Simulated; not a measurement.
# The crystal structure of Mn₂Co₃Ge

Mn₂Co₃Ge (space group P6₃/mmc, No. 194), with a = 4.713 Å and c = 7.476 Å. The picture shows the structure after relaxing cell and atoms with PBEsol.

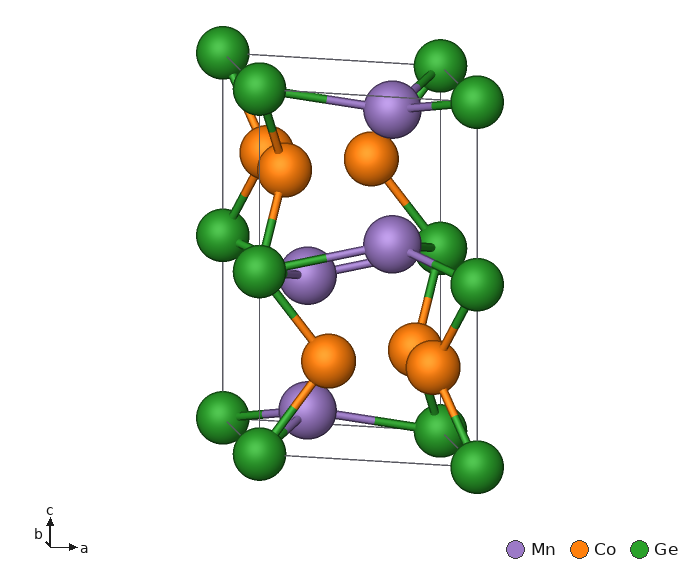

The frame is the conventional cell.

Each Mn has three Ge neighbours, 2.76 Å away, in a flat triangle. Each Co has two Ge neighbours, 2.34 Å away. Each Ge is bound to six Co and six Mn. Taken together, the bonds run through the whole crystal in three dimensions.

The conventional cell holds 2 formula units in 143.8 Å³, which makes a density of 8.30 g/cm³.

Cost of the run (cell relaxation, PBEsol, spin-polarised, Mn2Co3Ge, 12 atoms, k-mesh 9×9×4, cutoff 1306.1 eV): 16 min of wall time on 4 threads of Arm Neoverse V1, shared host.
